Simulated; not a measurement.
# The hydrogen on a lattice site H_Cl in NaCl (Fm-3m) at charge 0, part 2 of 2

Aim: the structure, spin and electronic states of H_Cl in NaCl (Fm-3m) with charge 0. The model is a cell of 54 host atoms with 1 Cl taken out and 1 H put in.

Plane-wave PAW DFT, PBEsol; relaxation and single points of a defect supercell.

So far: Set-up; Relaxation, PBEsol.

## (3) Single point

Level of this step: plane-wave PAW DFT, PBEsol; single point of a neutral defect supercell on the structure relaxed with PBEsol; PAW set soft_1.

The relaxed structure is kept and the sampling changed to a 2×2×2 shifted mesh. This run also reports how far each state near the gap is spread.

The sampling is now a 2×2×2 shifted mesh.

File q0.point/input.yaml:

```yaml
crystal:
  checkpoint: "../q0.relax.run"
  host: checkpoint
basis:
  ecutwfc: 420
  xc_grid: 2
hamiltonian:
  xc: pbesol
  pseudopotentials: { kind: paw, paw: { folder: soft_1 }, xc_functional: pbe }
kpoints:
  mp_grid: { grid: [2, 2, 2], shift: [0.5, 0.5, 0.5] }
scf:
  occupations: { method: fermi_dirac, width: 0.01 }
  max_iter: 60
output:
  forces: true
  eigenvalues: true
  charged_corrections:
    epsilon: 2.56
    static_epsilon: 6.02
    defect_position: [0.5, 0.5, 0.5]
  eigenstates: { localisation: true }
  populations: true
  band_densities: [{ bands: [v1, v1] }, { bands: [c1, c1] }]
  write_density: true
  write_potential: true
  volumetric_format: npy
checkpoint:
  read: "../q0.relax.run"
  write: "../q0.point.run"
  compress: false
  write_wavefunctions: false
  write_every: 100000
```

Started as:

```console
$ dft run input.yaml --threads 4 --pin off --max-ram 7536MiB --backend cpu --events-out ev --progress --plain --runs-dir out
```

Numbers of over 12 decimals in the logs are rounded to 6 here.

What it wrote:

```text
[...]
crystal.checkpoint: the structure is that of <dir>, a `relax` run, at its step 4: its result, under pbesol at a charge of 0 e; 54 atoms read, 0 with a starting moment; crystal.structure_sha256 for this input is
[...]
Crystal: 54 atoms, lattice volume = 1186.628 Å³
Basis set: ecut = 420 eV, 23289 PW (Γ), exchange–correlation on 160×160×160 points (8 copies of the dense FFT grid, shifted against one another)
Bands: 267, of which v1, the nominal top of the filled ones, is band 213 counted from 1 (212 counted from 0)
Symmetry: 1 space group operations
[...]
k-points: 4 of 8 (time reversal used)
[...]
SCF iter   5: F=-67539.113530 eV  HF=-67539.113530 eV  |F-HF|=6.64e-9  |Δ(HF+E_count)|=   6.00e-7  Δρ=2.70e-6  dr2=8.02e-8  ethr=2.35e-11  ⟨swp⟩=18.0  Hψ=9486  notcnv=0
SCF 1 converged in 5 iterations: F = -67539.113530 eV  dr2 = 8.02e-8
[...]
SCF converged after 5 iterations
Free energy (F): -67539.113530 eV
[...]
Internal energy: -67539.113530 eV  (E = F + TS)
E sigma→0 (E₀):  -67539.113530 eV
Fermi energy:    4.314200 eV
[...]
--- Forces (eV/Å), atoms counted from 1 ---
  atom   1  Na     0.00406994    -0.00271484     0.00311009
  atom   2  Cl     0.00489229     0.00132802     0.00226261
  [... 25 atoms left out ...]
  atom  28  H     -0.00078898    -0.00180646    -0.00212748
  atom  29  Na     0.00134941     0.00104418     0.00841425
  [... 2 atoms left out ...]
  atom  32  Cl    -0.00286175    -0.00529948     0.00475442
  atom  33  Na    -0.00041731     0.00653165     0.00086432
  [... 1 atom left out ...]
  atom  35  Na    -0.00849452    -0.00383840     0.00181667
  [... 4 atoms left out ...]
  atom  40  Cl    -0.00049286     0.00772536    -0.00070061
  [... 3 atoms left out ...]
  atom  44  Cl     0.00112854     0.00019616     0.00312930
  atom  45  Na     0.00912886    -0.00161178     0.00091445
  [... 1 atom left out ...]
  atom  47  Na    -0.00019500    -0.01272129    -0.00059900
  [... 3 atoms left out ...]
  atom  51  Na    -0.00007599     0.00236517    -0.01043111
  [... 3 atoms left out ...]
  max |Σ_I F_I| component: 1.84e-6 eV/Å
--- Band table (eV) ---
[...]
[... further k-points left out ...]
--- Löwdin populations: 54 sites ---
  site symbol       q [e]
     0     Na      8.3128
     1     Cl      7.6478
  [... 25 atoms left out ...]
    27      H      1.5366
    28     Na      8.3301
  [... 2 atoms left out ...]
    31     Cl      7.6487
    32     Na      8.3304
  [... 1 atom left out ...]
    34     Na      8.3303
  [... 4 atoms left out ...]
    39     Cl      7.6486
  [... 3 atoms left out ...]
    43     Cl      7.6487
    44     Na      8.3300
  [... 1 atom left out ...]
    46     Na      8.3300
  [... 3 atoms left out ...]
    50     Na      8.3304
  [... 3 atoms left out ...]
  spilling = 0.002463 (of n_electrons = 426.000000)
--- Band densities, each state counted as filled ---
  window                                       electrons  max residual (eV)  cut levels
  bands: [v1, v1]                               2.000000             1.7e-9           0
  bands: [c1, c1]                               2.000000             3.1e-4           0
```

Run time: 65 s. Hardware: 4 threads of Arm Neoverse V2, shared host; peak memory 5.2 GiB.

Under PBEsol at a 2×2×2 shifted mesh the largest force component on this structure is 0.01 eV/Å.

States next to the filling edge at the first k-point, on the run's own zero (eigenstates.tsv). The participation number counts the atoms that a state is spread over, of 54; bands count from 0.

```csv
spin,band,energy (eV),occupation,participation,largest share on,share
both,207,0.819,2.00,20.0,Cl42,0.08
both,208,0.853,2.00,22.2,Cl50,0.09
both,209,0.854,2.00,21.9,Cl38,0.09
both,210,0.975,2.00,23.7,Cl14,0.07
both,211,0.975,2.00,23.7,Cl38,0.07
both,212,2.243,2.00,1.8,H28,0.75
both,213,6.337,0.00,52.5,Na1,0.02
both,214,7.381,0.00,44.9,H28,0.05
both,215,7.678,0.00,23.6,H28,0.11
both,216,7.679,0.00,23.7,H28,0.11
both,217,7.950,0.00,45.0,H28,0.06
```

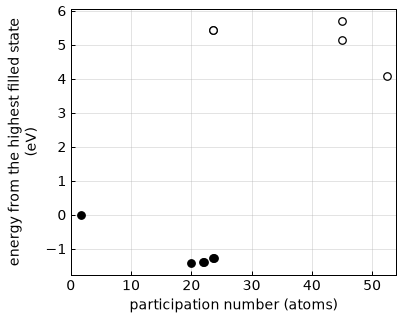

States next to the filling edge at the first k-point: energy against spread. Filled marks are occupied, open marks empty.

Under PBEsol at the first k-point of a 2×2×2 shifted mesh, the highest filled state is spread over 2 of 54 atoms, and the lowest empty one, 4.09 eV above it, is spread over 53 of 54 atoms.

Löwdin populations of the atoms near the centre, and their excess over far atoms of the same element, which can also hold differences between inequivalent host sites (the log counts sites from 0):

```csv
atom,distance from the centre (Å),electrons,excess
H28,0.00,1.537,-
Na51,2.68,8.330,0.018
Na33,2.68,8.330,0.018
Na35,2.68,8.330,0.018
Na45,2.69,8.330,0.017
Na29,2.69,8.330,0.017
Na47,2.69,8.330,0.017
Cl32,3.94,7.649,0.000
```

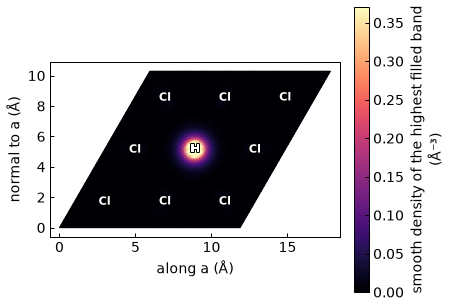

Smooth density of the highest filled band in the ac plane at fractional y = 0.500, through the centre, with atoms of Cl and H within 0.45 Å of it.

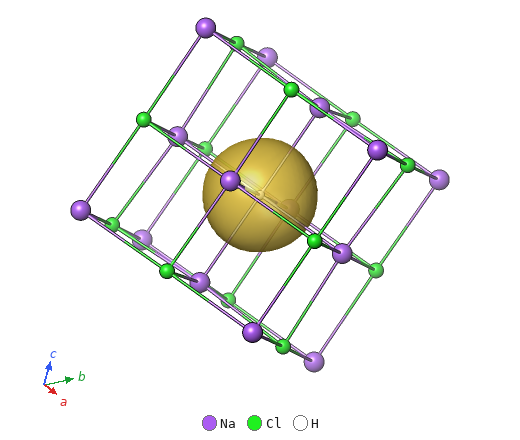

Surface of smooth density of the highest filled band = 0.028 Å⁻³, which holds about 70 % of the integral of its size. Atoms within 5.5 Å of the centre are drawn.

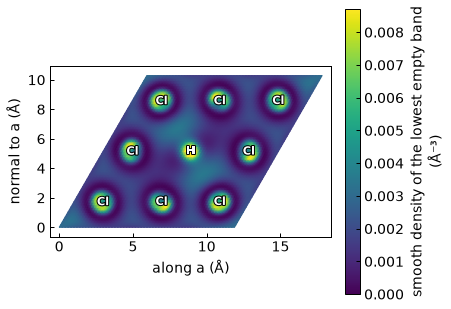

Smooth density of the lowest empty band in the ac plane at fractional y = 0.500, through the centre, with atoms of Cl and H within 0.45 Å of it.

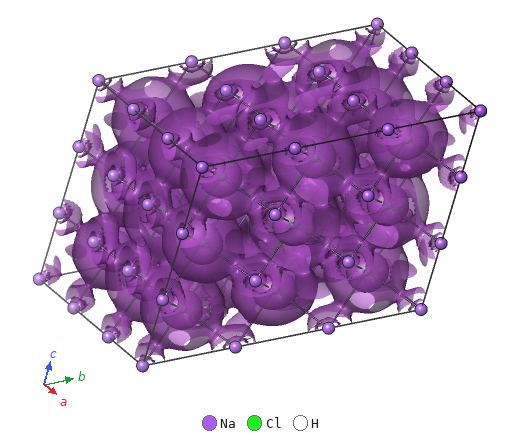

Surface of smooth density of the lowest empty band = 0.0017 Å⁻³, which holds about 70 % of the integral of its size. Bonds to atoms that aren't drawn are left out.

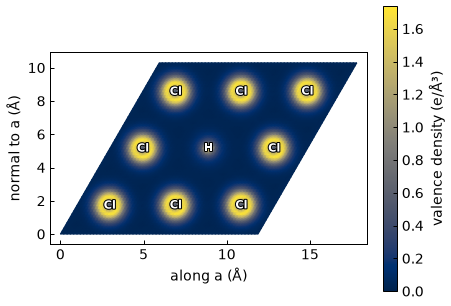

Valence density in the ac plane at fractional y = 0.500, through the centre, with atoms of Cl and H within 0.45 Å of it. It is the smooth field of the valence electrons, not physical close to the nuclei.

From the caveats of place-levels on the PBEsol run of this state at a 2×2×2 shifted mesh, each cut to its opening words:

- charge 0: its alignment with the host at atomic sites is doubtful: the cell is too small to show whether the defect's potential has decayed: take a larger one

## (4) Outcome

| Property | Result |
| --- | --- |
| charge | 0 |
| total moment | none, the run has no spin polarisation |
| energy gained in the first finished relaxation of this state as set up | 0.22 eV, from the randomly displaced start |
| largest displacement from the ideal sites | 0.12 Å |
| neighbours of H28 | Na 2.68, Na 2.68, Na 2.68, Na 2.69, Na 2.69, Na 2.69 Å |
| move of H28 off its site | 0.00 Å |
| highest filled state at the first k-point | spread over 2 of 54 atoms |
| lowest empty state at the first k-point | 4.09 eV above it, spread over 53 of 54 atoms |

What this shows: At charge 0 the cell relaxes by 0.22 eV from its start (a figure that depends in part on that start) in its first finished relaxation; after the last one (PBEsol) atoms stand up to 0.12 Å from the ideal sites; at the first k-point the highest filled state is spread over 2 of 54 atoms and the lowest empty one lies 4.09 eV above it. place-levels (PBEsol) holds charge 0 at 0 μB, and puts (+1/0) at 0.93 eV and (0/−1) at 5.06 eV (with band filling) above the valence top, with a gap of 5.01 eV. The energy fell by 0.220 eV from the randomly displaced start; against the sites as typed, Na33 ends farthest off, by 0.12 Å, once the mean shift is taken out. Limits: PBEsol makes the gap too small and tends to spread out bound carriers.

[Logs are printed without paths, hosts, clocks, repeated set-up lines and the standing remarks that a program may print on its own settings, such as how far it seeks lower states.]

[Hosts, paths, dates, database ids (printed as entryN), source tags and the programs' standing remarks are cut or masked in the printed files.]

[A defect's name tells the site on which it was built; relaxed atoms can leave that site.]

[For some hosts the program warned that the k-mesh of the response run may be too coarse for force constants and the static dielectric constant; such warnings are not shown here.]
